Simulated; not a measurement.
**CO on MoS2 (110)**

Aim: for MoS2, compare the adsorption sites of CO.

Computed with an electronic-structure code (DFT PBE+D3(BJ), scalar-relativistic, plane waves, PAW, unless a step's input says otherwise).

5 further runs of the same task are left out: 2 that didn't finish, 3 set aside as unsound or not needed.

## (1) Starting point

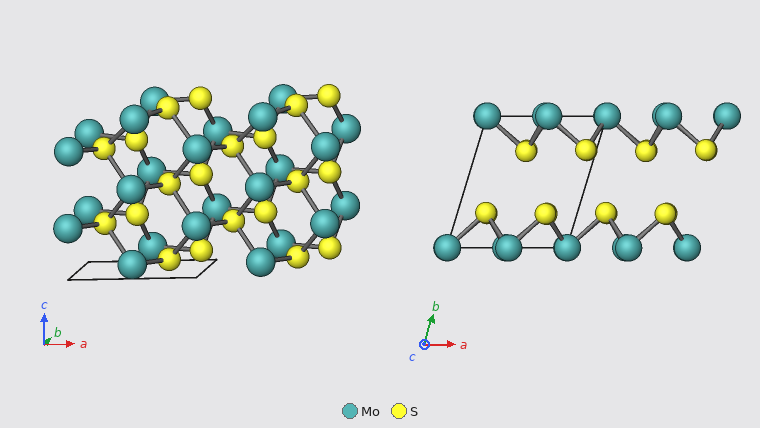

The starting structure, seen from the side (left, normal up) and from above (right) (molybdenum teal, sulfur yellow; 2×1 surface cells, with atoms on the cell's edges repeated; the outline under the slab is one cell, and the vacuum is left out).

Structure file:

```
CELL_PARAMETERS angstrom
5.46107 0.00000 0.00000
1.82036 5.99653 0.00000
0.00000 0.00000 23.30590
ATOMIC_POSITIONS crystal
Mo 0.49998 0.00005 0.36471
S 0.74644 0.26068 0.36471
S 0.92028 0.73917 0.36471
Mo 0.99998 0.00005 0.43236
S 0.24644 0.26068 0.43236
S 0.42028 0.73917 0.43236
Mo 0.49140 0.00005 0.50101
S 0.74705 0.25430 0.50210
S 0.91761 0.74525 0.50213
Mo 0.00625 0.00009 0.57189
S 0.23735 0.26660 0.56792
S 0.41642 0.73175 0.56768
Mo 0.51676 0.99887 0.62812
S 0.73613 0.25773 0.63963
S 0.91190 0.74305 0.64055
```

Planes are indexed in the bulk's conventional cell (R3m (No. 160)), a = 3.153 Å, b = 3.153 Å, c = 17.990 Å, α = 90.00°, β = 90.00°, γ = 120.00°.

This (110) slab, 6.3 Å thick as cut, with 17 Å of vacuum; its outer planes are MoS2 (top) and MoS2 (bottom), was relaxed beforehand with its lower half held: -33810.6662 eV, gap on the mesh 0.13 eV (a mesh can miss band crossings, so it may be none), dipole along +c -0.046 e·Å per cell.

## (2) CO put at a top (S) site

File input.yaml:

```yaml
crystal:
  lattice:
    - [5.4610674409, 0.0, 0.0]
    - [1.8203558136, 5.9965349959, 0.0]
    - [0.0, 0.0, 26.4558975141]
  atoms:
    - { symbol: Mo, position: [0.4999827285, 5.18146e-05, 0.3212894213] }
    - { symbol: S, position: [0.7464408739, 0.2606773782, 0.3212894213] }
    - { symbol: S, position: [0.9202763976, 0.7391708072, 0.3212894213] }
    - { symbol: Mo, position: [0.9999827285, 5.18146e-05, 0.3808781907] }
    - { symbol: S, position: [0.2464408739, 0.2606773782, 0.3808781907] }
    - { symbol: S, position: [0.4202763976, 0.7391708072, 0.3808781907] }
    - { symbol: Mo, position: [0.4913978984, 5.43191e-05, 0.4413594318] }
    - { symbol: S, position: [0.7470495026, 0.2542970224, 0.4423165041] }
    - { symbol: S, position: [0.9176051945, 0.7452533256, 0.4423473079] }
    - { symbol: Mo, position: [1.0062517969, 8.86742e-05, 0.5037967372] }
    - { symbol: S, position: [0.2373490321, 0.2665960764, 0.5003001014] }
    - { symbol: S, position: [0.4164213781, 0.73175259, 0.5000862068] }
    - { symbol: Mo, position: [0.5167585642, -0.0011290487, 0.5533294555] }
    - { symbol: S, position: [0.7361328472, 0.2577333557, 0.5634684702] }
    - { symbol: S, position: [0.9119042554, 0.7430468407, 0.5642796769] }
    - { symbol: C, position: [0.9119042554, 0.7430468407, 0.634585362] }
    - { symbol: O, position: [0.9119042554, 0.7430468407, 0.6780539308] }
basis:
  ecutwfc: 420
kpoints:
  mp_grid: { grid: [5, 5, 1] }
hamiltonian:
  xc: pbe
  dispersion: d3bj
scf:
  occupations: { method: gaussian, width: 0.05 }
output:
  forces: true
  eigenvalues: true
  write_density: true
  write_potential: true
  elf: true
  volumetric_format: npy
relax:
  adjacent_minimum: "off"
  f_tol: 0.03
  max_steps: 70
  constraints: [{ sites: [0, 1, 2, 3, 4, 5] }]
efield:
  axis: 3
  dipole_correction: true
  ramp_width: 0.04
```

Started as:

```sh
dft run input.yaml --threads 4 --pin off --max-ram 10240MiB --backend cpu --events-out ev --progress --plain --runs-dir out
```

Log:

```text
Warning: RAYON_NUM_THREADS=4 ignored (pool sized by the plan → 4); use --threads N
Engine: dft, aarch64-unknown-linux-gnu
Pseudopotentials: kind: paw
Pseudopotential: Mo, paw, valence charge 14, recommended cutoff 420 eV (normal), Mo.paw
Pseudopotential: S, paw, valence charge 6, recommended cutoff 420 eV (normal), S.paw
Pseudopotential: C, paw, valence charge 4, recommended cutoff 420 eV (normal), C.paw
Pseudopotential: O, paw, valence charge 6, recommended cutoff 420 eV (normal), O.paw
Functional definition: PBE
  parameter kappa = 0.804
  parameter beta = 0.06672455060314922
  exchange = pbe_x(kappa = kappa, mu = beta*pi^2/3)
  correlation = pbe_c(beta = beta)
Crystal: 17 atoms, lattice volume = 866.364 Å³
Basis set: ecut = 420 eV, 16935 PW (Γ), exchange–correlation on 80×90×360 points (8 copies of the dense FFT grid, shifted against one another)
Bands: 87, of which v1, the nominal top of the filled ones, is band 70 counted from 1 (69 counted from 0)
Symmetry: 1 space group operations
Space group: P1 (ITA 1), of the structure as read, at distance tolerance 9.5e-5 Å
k-points: 13 of 25 (time reversal used)
Non-local potential: Mo, projectors of the file, l = 0: 3, l = 1: 2, l = 2: 2, l = 3: 1
Non-local potential: S, projectors of the file, l = 0: 2, l = 1: 2, l = 2: 2
Non-local potential: C, projectors of the file, l = 0: 2, l = 1: 2, l = 2: 1
Non-local potential: O, projectors of the file, l = 0: 2, l = 1: 2, l = 2: 1
PAW form: soft (Blöchl's): semilocal exchange-correlation on the pseudo side does not see the compensation charge
PAW one-centre angular grid: Mo, 590 points (default); XC on 64 Gauss nodes
PAW one-centre angular grid: S, 110 points (default); XC on 64 Gauss nodes
PAW one-centre angular grid: C, 110 points (default); XC on 64 Gauss nodes
PAW one-centre angular grid: O, 110 points (default); XC on 64 Gauss nodes
Initial density: superposition of atomic densities (neutral atoms: chi_scale 0, normalization atom), corrected by the library's trained network
Initial wavefunctions: pseudopotential atomic-orbital guess
Functional: x = pbe(κ = 0.804, μ = 0.2195149727645171), c = pbe(β = 0.06672455060314922)
SCF iter   1: F=—  HF=-34626.255721 eV  |F-HF|=—  |Δ(HF+E_count)|=         —  Δρ=9.87e-3  dr2=1.24e0  ethr=1.77e-3  p=-0.138 e·Å  D=-2.87e-2 V/Å  ΔV_dip=0.76 eV  dr2_dipole=3.66e-4  V_vac-E_F(+/−)=5.07/4.31 eV  ⟨swp⟩=7.2  Hψ=4917  notcnv=0  defer=29
efield: sawtooth ramp at fractional position 0.9797 (placed from the atoms, in the widest stretch of the axis that holds none; the zero of the levels goes with the place), width 0.0400; the density the first Hamiltonian is built on has a dipole p = -0.138 e·Å; the dipole correction subtracts the counter field D = -2.87e-2 V/Å, which shifts the + side's vacuum level by +0.76 eV against the − side's; the planar-averaged density in the ramp window peaks in size at 5.3e-6 e/Å³
preconditioner: auto → LDOS  [insulator: Δε(μ)=0.058 eV  Ē_g=7.335 eV  σ=0.050 eV  W_gap=0.58  n_scr=112 (ndim 8)  ℏωp=12.5 eV  f_vac=0.606  D(μ)=2.22/eV (n_scr^D=4)  ε∞_Penn≈3.9  β→1.0]
SCF iter   2: F=—  HF=-34626.295939 eV  |F-HF|=—  |Δ(HF+E_count)|=   4.02e-2  Δρ=8.82e-3  dr2=1.44e0  ethr=8.84e-4  p=0.049 e·Å  D=1.02e-2 V/Å  ΔV_dip=-0.27 eV  dr2_dipole=2.87e-2  V_vac-E_F(+/−)=4.20/4.47 eV  ⟨swp⟩=2.8  Hψ=2076  notcnv=0  defer=140
SCF iter   3: F=—  HF=-34626.140566 eV  |F-HF|=—  |Δ(HF+E_count)|=   1.55e-1  Δρ=2.23e-3  dr2=1.07e-1  ethr=8.84e-4  p=-0.013 e·Å  D=-2.64e-3 V/Å  ΔV_dip=0.07 eV  dr2_dipole=4.44e-3  V_vac-E_F(+/−)=4.47/4.40 eV  ⟨swp⟩=2.0  Hψ=1457  notcnv=0  defer=140
SCF iter   4: F=—  HF=-34626.136108 eV  |F-HF|=—  |Δ(HF+E_count)|=   4.46e-3  Δρ=8.01e-4  dr2=1.05e-2  ethr=7.68e-5  p=-0.004 e·Å  D=-8.47e-4 V/Å  ΔV_dip=0.02 eV  dr2_dipole=8.22e-4  V_vac-E_F(+/−)=4.38/4.36 eV  ⟨swp⟩=1.0  Hψ=1313  notcnv=0  defer=140
SCF iter   5: F=—  HF=-34626.135046 eV  |F-HF|=—  |Δ(HF+E_count)|=   1.06e-3  Δρ=3.80e-4  dr2=4.22e-3  ethr=7.49e-6  p=0.005 e·Å  D=1.13e-3 V/Å  ΔV_dip=-0.03 eV  dr2_dipole=4.82e-4  V_vac-E_F(+/−)=4.36/4.39 eV  ⟨swp⟩=2.0  Hψ=1490  notcnv=0  defer=140
SCF iter   6: F=—  HF=-34626.134964 eV  |F-HF|=—  |Δ(HF+E_count)|=   8.12e-5  Δρ=1.61e-4  dr2=6.27e-4  ethr=3.01e-6  p=0.005 e·Å  D=9.55e-4 V/Å  ΔV_dip=-0.03 eV  dr2_dipole=6.78e-5  V_vac-E_F(+/−)=4.36/4.38 eV  ⟨swp⟩=2.0  Hψ=1334  notcnv=0  defer=140
SCF iter   7: F=—  HF=-34626.135014 eV  |F-HF|=—  |Δ(HF+E_count)|=   4.96e-5  Δρ=8.01e-5  dr2=1.05e-4  ethr=4.48e-7  p=0.005 e·Å  D=9.58e-4 V/Å  ΔV_dip=-0.03 eV  dr2_dipole=7.23e-6  V_vac-E_F(+/−)=4.36/4.38 eV  ⟨swp⟩=2.0  Hψ=1608  notcnv=0  defer=140
SCF iter   8: F=—  HF=-34626.135045 eV  |F-HF|=—  |Δ(HF+E_count)|=   3.10e-5  Δρ=3.67e-5  dr2=2.39e-5  ethr=7.49e-8  p=0.004 e·Å  D=9.10e-4 V/Å  ΔV_dip=-0.02 eV  dr2_dipole=5.31e-7  V_vac-E_F(+/−)=4.36/4.38 eV  ⟨swp⟩=2.0  Hψ=1436  notcnv=0  defer=140
SCF iter   9: F=-34626.135050 eV  HF=-34626.135050 eV  |F-HF|=2.46e-8  |Δ(HF+E_count)|=   5.27e-6  Δρ=1.30e-5  dr2=2.74e-6  ethr=1.61e-8  p=0.004 e·Å  D=8.80e-4 V/Å  ΔV_dip=-0.02 eV  dr2_dipole=1.04e-8  V_vac-E_F(+/−)=4.36/4.38 eV  ⟨swp⟩=20.1  Hψ=10687  notcnv=0
WARN: dispersion: an atom stands within reach of a switch of its C6 between two reference coordination numbers of its element: through that C6 alone, e_disp changes by 0.025 eV or more while the distances to its neighbours run over a stretch of 0.05 Å that contains this geometry (sites counted from 0 in the run's list of atoms or, in a supercell that it derives, in that cell's: here a list of 17) — site 12 (Mo): coordination number 6.689 (about 6.51 to 6.87 with every neighbour 0.05 Å farther or nearer), switch near 6.499 between the references 11.056 (weight 1.00) and 1.942 (weight 0.00), e_disp changing by some 0.04 eV. This is how the published method behaves, and the energy and the forces stay consistent. Where you compare this geometry's total energy with another's, compare their components.e_disp too, and, where the geometries are yours to choose, keep both on one side of the switch, which a site's coordination number tells: a relaxation that ends in reach of it can search the other side under relax.adjacent_minimum: search, except where no move that the cell, the constraints and the symmetry allow carries the atom there
SCF 1 converged in 9 iterations: F = -34626.135050 eV  dr2 = 2.74e-6
relax step   1: F+E_penalty+E_count = -34626.13505024 eV  Δ(F+E_penalty+E_count) = +0.000e0 eV  max|allowed force component| = 3.169e0 eV/Å  Δτ_max = 0.0000 Å  (9 SCF iters, dr2 threshold 2.25e-5 eV, accepted)
[... from here on, the SCF cycles and remarks between the steps are left out, and one step in 2 is shown ...]
relax step   2: F+E_penalty+E_count = -34626.49413578 eV  Δ(F+E_penalty+E_count) = -3.591e-1 eV  max|allowed force component| = 2.492e0 eV/Å  Δτ_max = 0.1948 Å  (6 SCF iters, dr2 threshold 1.00e-4 eV, accepted)
relax step   4: F+E_penalty+E_count = -34626.93814728 eV  Δ(F+E_penalty+E_count) = -9.968e-2 eV  max|allowed force component| = 2.054e0 eV/Å  Δτ_max = 0.1943 Å  (7 SCF iters, dr2 threshold 1.00e-4 eV, accepted)
relax step   6: F+E_penalty+E_count = -34627.02099084 eV  Δ(F+E_penalty+E_count) = -3.900e-2 eV  max|allowed force component| = 4.378e-1 eV/Å  Δτ_max = 0.1996 Å  (6 SCF iters, dr2 threshold 1.00e-4 eV, accepted)
relax step   8: F+E_penalty+E_count = -34627.03653321 eV  Δ(F+E_penalty+E_count) = +3.027e-4 eV  max|allowed force component| = 1.320e0 eV/Å  Δτ_max = 0.1994 Å  (6 SCF iters, dr2 threshold 3.07e-5 eV, rejected (line search))
relax step  10: F+E_penalty+E_count = -34627.05609696 eV  Δ(F+E_penalty+E_count) = -7.937e-3 eV  max|allowed force component| = 2.132e-1 eV/Å  Δτ_max = 0.0974 Å  (5 SCF iters, dr2 threshold 7.02e-5 eV, accepted)
relax step  12: F+E_penalty+E_count = -34627.08782991 eV  Δ(F+E_penalty+E_count) = -1.645e-2 eV  max|allowed force component| = 3.582e-1 eV/Å  Δτ_max = 0.1972 Å  (6 SCF iters, dr2 threshold 1.74e-5 eV, accepted)
relax step  14: F+E_penalty+E_count = -34627.12025099 eV  Δ(F+E_penalty+E_count) = -1.844e-2 eV  max|allowed force component| = 2.841e-1 eV/Å  Δτ_max = 0.1993 Å  (6 SCF iters, dr2 threshold 3.49e-5 eV, accepted)
relax step  16: F+E_penalty+E_count = -34627.25634047 eV  Δ(F+E_penalty+E_count) = -9.142e-2 eV  max|allowed force component| = 7.738e-1 eV/Å  Δτ_max = 0.1947 Å  (8 SCF iters, dr2 threshold 1.00e-4 eV, accepted)
relax step  18: F+E_penalty+E_count = -34627.69451664 eV  Δ(F+E_penalty+E_count) = -1.916e-1 eV  max|allowed force component| = 9.804e-1 eV/Å  Δτ_max = 0.1950 Å  (9 SCF iters, dr2 threshold 1.00e-4 eV, accepted)
relax step  20: F+E_penalty+E_count = -34628.09239429 eV  Δ(F+E_penalty+E_count) = -2.282e-1 eV  max|allowed force component| = 6.656e-1 eV/Å  Δτ_max = 0.1970 Å  (8 SCF iters, dr2 threshold 1.00e-4 eV, accepted)
relax step  22: F+E_penalty+E_count = -34628.74705647 eV  Δ(F+E_penalty+E_count) = -3.797e-1 eV  max|allowed force component| = 1.478e0 eV/Å  Δτ_max = 0.1964 Å  (8 SCF iters, dr2 threshold 1.00e-4 eV, accepted)
relax step  24: F+E_penalty+E_count = -34629.03772464 eV  Δ(F+E_penalty+E_count) = -2.706e-1 eV  max|allowed force component| = 1.052e0 eV/Å  Δτ_max = 0.1270 Å  (6 SCF iters, dr2 threshold 1.00e-4 eV, accepted)
relax step  26: F+E_penalty+E_count = -34629.09433979 eV  Δ(F+E_penalty+E_count) = -4.148e-2 eV  max|allowed force component| = 1.896e-1 eV/Å  Δτ_max = 0.0776 Å  (6 SCF iters, dr2 threshold 7.20e-5 eV, accepted)
relax step  28: F+E_penalty+E_count = -34629.10067546 eV  Δ(F+E_penalty+E_count) = -1.559e-3 eV  max|allowed force component| = 3.898e-2 eV/Å  Δτ_max = 0.0205 Å  (7 SCF iters, dr2 threshold 1.63e-6 eV, accepted)
relax step  29: F+E_penalty+E_count = -34629.10106420 eV  Δ(F+E_penalty+E_count) = -3.887e-4 eV  max|allowed force component| = 1.440e-2 eV/Å  Δτ_max = 0.0081 Å  (7 SCF iters, accepted)
WARN: The output density's exchange-correlation potential varies sharply where the density is thin. Do not read a vacuum level from v_tot or v_xc, or from such a field of the output density. On a cell that repeats whose density bears no net charge and no dipole along the vacuum's axis use v_es (v_loc + v_h of the components); under efield.dipole_correction with no amplitude use v_es + v_field, which holds any external_charges[].barrier, or the levels of the report's work_function block, which leave it out; under a non-zero efield.amplitude the vacuum is tilted and has no level; on a cell that repeats and bears such a dipole with no correction it is tilted too, and efield.dipole_correction with no amplitude gives each side of its ramp a level where efield: is served; in a cell that repeats whose density bears a net charge (total_charge, or a fill off its count) it is curved and has none; of a slab under crystal.periodic whose density bears no net charge use v_es, which has a level on each side, short of where the two are joined; of another it falls or rises all the way out and has none; of a slab beside external_charges read slab_vacuum_level instead, which it has where they leave it neutral. The grid or the basis barely resolves most such structure, and the values can differ between equally converged runs; as a rule a tighter scf.convergence.dr2_threshold does not remove it. Where the density itself ripples (under the LDA too) a higher basis.ecutwfc lessens it. The files hold the spikes' plane waves up to the density's cutoff. Files: v_tot_of_output_density and the like, and their columns of v_z.tsv (output.write_potential); v_xc_of_output_density and the like, and their columns of v_comp_z.tsv (output.write_potential_components). Measured: with its Gaussian average of σ = 0.25 Å subtracted twice, the exchange-correlation potential is over 0.1 eV at 237 of the grid points where the equally averaged density (valence and model cores) is under 1e-3 e/Å³, and 0.344 eV at the most among them, at an averaged density of 9.1e-4 e/Å³. The input density's (outcome.potential() and, of a run that writes arrays, v_tot and v_xc) is over 0.1 eV, so measured, at 148 points of its own thin density, 0.344 eV at the most. See output.write_potential in the manual, Limitations
SCF converged after 7 iterations
Free energy (F): -34629.101064 eV
Harris-Foulkes:  -34629.101064 eV  (|F-HF|=8.14e-8)
Internal energy: -34629.093248 eV  (E = F + TS)
E sigma→0 (E₀):  -34629.097156 eV
Entropy (-TS):   -0.007817 eV (-0.460 meV/atom)
Fermi energy:    0.552215 eV
Dipole field:    D = -0.013935 V/Å  (p = -0.066719 e·Å, saw-weighted, corrected)
Work function:   Φ+ = 4.7048 eV   Φ− = 4.3361 eV
Levels:          The Fermi level and band energies are counted from a zero that moves with the ramp; work functions are not
--- Per-component energies (eV) ---
  E_band       = -2233.333791
  E_kinetic    = 3534.064523
  E_local      = -119470.309205  (includes V_loc(G=0)·N_el)
  E_nonlocal   = 1075.006964
  E_hartree    = 57803.419927
  E_xc         = -2005.431560
  E_vxc        = -2166.454319  (∫ρ·V_xc dr)
  E_paw        = -22265.602451  (= ΣΔE_a)
  E_vpaw       = -810.091561  (= ΣTr[D̂ρ^β])
  E_aug_tail   = 0.002672  (compensation charges beyond the density's cutoff)
  E_efield     = 0.000465  (sawtooth field / dipole correction)
  E_vefield    = -2.401942  (∫n·V_field dr)
  E_ewald      = 46704.837096
  E_disp       = -5.081678  (pairwise vdW)
  E_smearing   = -0.007817  (= −TS)
  E_closure    = 0.000000  (closes the sum)
  Σ components = -34629.101064   (vs F -34629.101064, Δ=0.00e0)
--- Forces (eV/Å), atoms counted from 1 ---
  atom   1  Mo     1.26140431    -0.01668820     1.90698499
  atom   2  S     -0.75009020    -0.72055758    -0.41900893
  atom   3  S     -0.70221430     0.67614509    -0.46692074
  atom   4  Mo     0.38827478     0.05125990    -0.09911417
  atom   5  S     -0.11592180    -0.28087471    -0.46090768
  atom   6  S     -0.08455642     0.28586319    -0.46118419
  atom   7  Mo    -0.00735693    -0.00006054     0.00536035
  atom   8  S      0.00192910    -0.00349592    -0.00192882
  atom   9  S      0.00266521     0.00613619    -0.00088626
  atom  10  Mo     0.01440344     0.00086260     0.00301613
  atom  11  S     -0.00569041    -0.00547869    -0.00239171
  atom  12  S     -0.00187814     0.00662867    -0.00072610
  atom  13  Mo    -0.00795571    -0.00044198    -0.00057747
  atom  14  S      0.00308660    -0.00142125    -0.00133082
  atom  15  S      0.00555015     0.00208522     0.00235128
  atom  16  C     -0.00306001    -0.00043750     0.00647953
  atom  17  O      0.00131158     0.00036528    -0.00927736
  max |Σ_I F_I| component: 1.10e-4 eV/Å
--- Band table (eV; the first three rows and the last of 13) ---
[... 4 lines left out ...]
--- Relaxed structure (29 steps of the walk, 28 accepted, 0 SCFs on fresh bases) ---
  F+E_penalty+E_count = -34629.10106420 eV   max|allowed force component| = 1.440e-2 eV/Å
  atoms:
    - { symbol: Mo, position: [0.49998272849999986, 5.1814600000000004e-5, 0.3212894213] }
    - { symbol: S, position: [0.7464408738999999, 0.2606773782, 0.3212894213] }
    - { symbol: S, position: [0.9202763976000001, 0.7391708072000001, 0.3212894213] }
    - { symbol: Mo, position: [0.9999827284999999, 5.1814600000000004e-5, 0.3808781907] }
    - { symbol: S, position: [0.2464408739, 0.2606773782, 0.3808781907] }
    - { symbol: S, position: [0.4202763976, 0.7391708072000001, 0.3808781907] }
    - { symbol: Mo, position: [0.48891648665218074, 0.0003637553645773863, 0.44154223212779964] }
    - { symbol: S, position: [0.7467030555714795, 0.2553569695445789, 0.4419959949124245] }
    - { symbol: S, position: [0.9168746498959298, 0.7440056655468136, 0.44203180471424997] }
    - { symbol: Mo, position: [1.0075690816112315, -0.00018518374195849972, 0.5023126094323062] }
    - { symbol: S, position: [0.2421717772470095, 0.2761444050001551, 0.5000724091457258] }
    - { symbol: S, position: [0.4271996738133721, 0.7237546911447293, 0.5002550826596726] }
    - { symbol: Mo, position: [0.4802773356007153, 0.0005656997954958291, 0.5540593884170024] }
    - { symbol: S, position: [0.7598963063581088, 0.23594460379030008, 0.5736032205871334] }
    - { symbol: S, position: [0.9174827949774087, 0.7662550722754896, 0.5738980800629832] }
    - { symbol: C, position: [1.0339168954915037, 1.0016704377440382, 0.5858661765937416] }
    - { symbol: O, position: [1.241418871470604, 1.0017507600670101, 0.6124159275783864] }
```

Run time: 20 min. Hardware: 4 threads of Arm Neoverse V1, shared host; peak memory 2.5 GiB.

The steps of the relaxation:

| step | energy from step 1 (eV/cell) | largest force component (eV/Å) |
| --- | --- | --- |
| 1 | 0.0000 | 3.1686 |
| 2 | -0.3591 | 2.4919 |
| 3 | -0.7034 | 1.6237 |
| 4 | -0.8031 | 2.0539 |
| 5 | -0.8469 | 1.2077 |
| 6 | -0.8859 | 0.4378 |
| 7 | -0.9018 | 0.4835 |
| 8 | -0.9015 | 1.3196 |
| 9 | -0.9131 | 0.3579 |
| 10 | -0.9210 | 0.2132 |
| 11 | -0.9363 | 0.2217 |
| 12 | -0.9528 | 0.3582 |
| 13 | -0.9668 | 0.2588 |
| 14 | -0.9852 | 0.2841 |
| 15 | -1.0299 | 0.5746 |
| 16 | -1.1213 | 0.7738 |
| 17 | -1.3679 | 0.9647 |
| 18 | -1.5595 | 0.9804 |
| 19 | -1.7291 | 0.8574 |
| 20 | -1.9573 | 0.6656 |
| 21 | -2.2323 | 0.6130 |
| 22 | -2.6120 | 1.4784 |
| 23 | -2.6320 | 2.8031 |
| 24 | -2.9027 | 1.0524 |
| 25 | -2.9178 | 0.7146 |
| 26 | -2.9593 | 0.1896 |
| 27 | -2.9641 | 0.1523 |
| 28 | -2.9656 | 0.0390 |
| 29 | -2.9660 | 0.0144 |

Step 1 is the start. Step 8 was tried and not accepted.

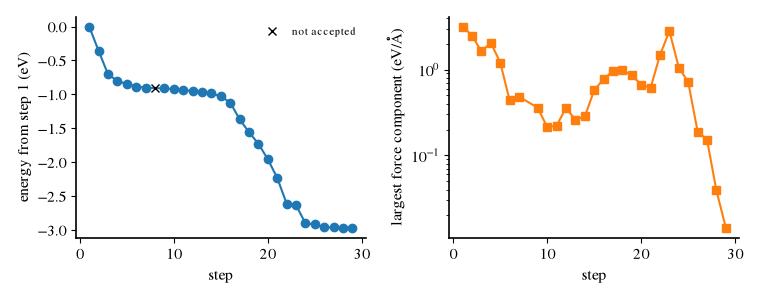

Energy and largest force along the relaxation.

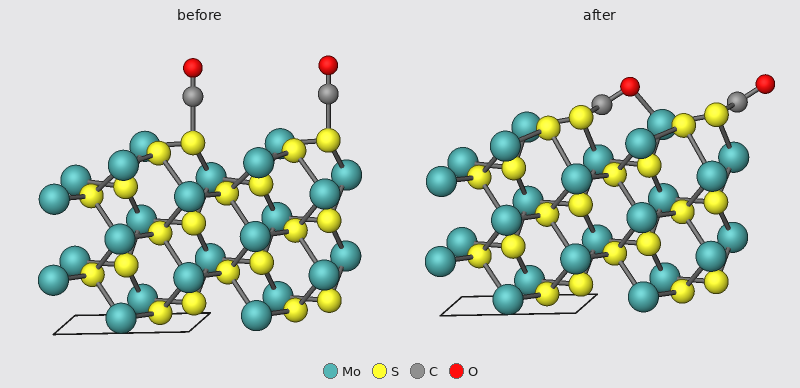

The structure before (left) and after (right) the relaxation, drawn at the same scale.

A dipole layer in the vacuum cancels the field that periodic copies would set up if the slab's two faces differ.

Atoms 1, 2, 3, 4, 5, 6, counted from 1, stay fixed.

From the log: work function 4.70 eV (top face), 4.34 eV (bottom face); gap on the mesh 0.02 eV, too small against the smearing to count; dipole along +c -0.067 e·Å per cell.

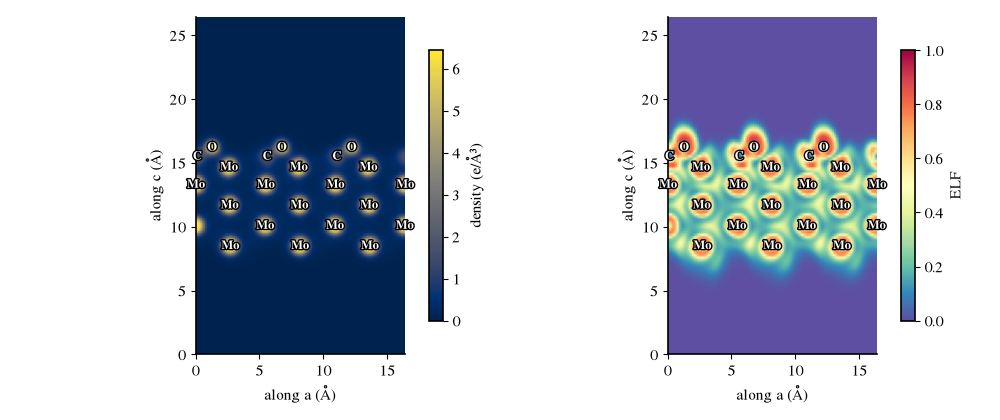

Density (left) and ELF (right) in a lattice plane of the grid's cell (edges 5.46 and 26.46 Å, at 0.000 of the third edge), which holds Mo and C and O. Only atoms in the plane are labelled; the density scale stops at 6.44 e/Å³. Both are smooth fields of the valence electrons: close to the nuclei they are not physical.

The highest ELF values outside the cores: 0.96 beside S, off the lines to its neighbours, 0.9 Å from S; 0.95 in the shell around S, 0.8 Å from S; 0.91 on the S–Mo line, 0.8 Å from S.

(Continued in part 2 of 3.)
